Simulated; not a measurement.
# Single-point calculation of Au5H4 (charge +1)

- system: Au5H4, charge +1
- method: RKS BLYP-D4/def2-TZVP

The geometry comes from this level: PBE-D4/def2-SVP.

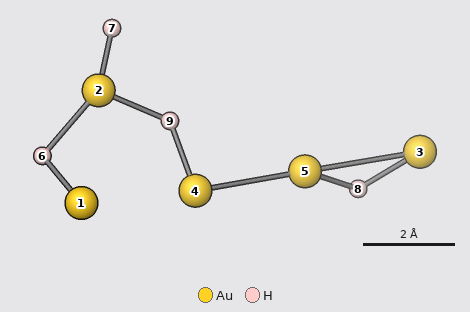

*The structure as given in the input (ball-and-stick view, seen at a tilt; atoms are numbered from 1 in the order of the input). Sticks mark near contacts.*

Bond lengths as drawn: Au–Au 2.61 to 2.68 Å and Au–H 1.59 to 1.95 Å.

The input:
```yaml
crystal:
  periodic: [false, false, false]
  atoms:
    - {symbol: Au, position_ang: [0.537879, -1.503964, 2.989143]}
    - {symbol: Au, position_ang: [-1.277480, -2.018732, 0.878172]}
    - {symbol: Au, position_ang: [0.581240, 4.063308, -2.941452]}
    - {symbol: Au, position_ang: [0.786008, 0.257807, 0.731347]}
    - {symbol: Au, position_ang: [0.708495, 2.083772, -1.133200]}
    - {symbol: H, position_ang: [-0.085591, -2.783169, 2.217891]}
    - {symbol: H, position_ang: [-2.272493, -2.234175, -0.336839]}
    - {symbol: H, position_ang: [1.530564, 2.758846, -2.537556]}
    - {symbol: H, position_ang: [-0.508622, -0.623683, 0.132495]}
basis:
  gaussian: {orbitals: def2-TZVP, initial_orbitals: start.molden}
total_charge: 1
hamiltonian: {xc: {name: BLYP}, dispersion: d4}
scf: {omitted_lower_state_checks: [starts]}
output: {orbitals: {seedname: orbitals}}
```

Launched with:
```bash
dft run in.yaml --threads 4 --pin off --events-out ev --progress --plain --max-ram 4787MiB
```

What the program printed:
```
Functional definition: BLYP
  name "BLYP"
  cite "Becke, Phys. Rev. A 38, 3098 (1988) doi:10.1103/PhysRevA.38.3098"
  cite "Lee, Yang & Parr, Phys. Rev. B 37, 785 (1988) doi:10.1103/PhysRevB.37.785"
  parameter beta = 0.0042
  parameter a = 0.04918
  parameter b = 0.132
  parameter c = 0.2533
  parameter d = 0.349
  exchange = b88_x(beta = beta)
  correlation = lyp_c(a = a, b = b, c = c, d = d)
these checks for a lower state are left out or cut short: starts
1966 factors; their error is unknown
mean field evaluation 1: about -18525.0279 eV, gradient 1.8e1 eV
mean field evaluation 2: about -18525.4398 eV, gradient 5.0e-1 eV
mean field evaluation 4: about -18525.4283 eV, gradient 8.1e-2 eV
mean field evaluation 8: about -18525.4283 eV, gradient 8.0e-6 eV
mean field -18525.42830481 eV, -680.7969332155 hartree, gradient 8.0e-6 eV, S^2 0.000000; 0 other end points of the search recorded, 0 dependent functions left out
reference -18525.42876177 eV, -680.7969500083 hartree; 49, 49 occupied and 175, 175 virtual orbitals, 1966 factors
Total energy: -18526.18456254 eV, -680.8247251745 hartree
Checks for a lower state left out: starts
```

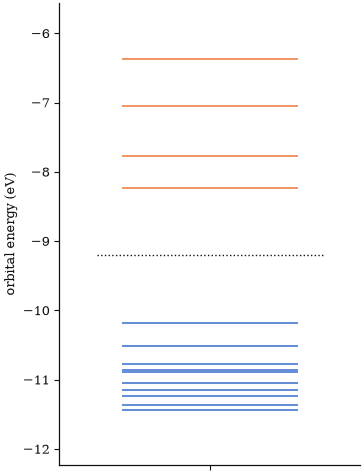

*Orbital energies near the frontier; the dotted line parts filled from empty levels, and levels within 0.02 eV of each other stand side by side.*

Highest filled −10.18 eV, lowest empty −8.23 eV, 1.95 eV apart.

Key numbers:

- outcome: converged
- total energy: −18526.1846 eV
- mean-field energy: −18525.4288 eV
- dispersion energy: −0.7558 eV
- SCF solution under orbital rotations: stable
- HOMO: −10.18 eV
- LUMO: −8.23 eV
- hardware: 4 threads of Arm Neoverse V2, 23 GiB of memory available, shared host
- wall time: 4.5 s (CPU time 17 s)
- peak memory: 0.38 GiB
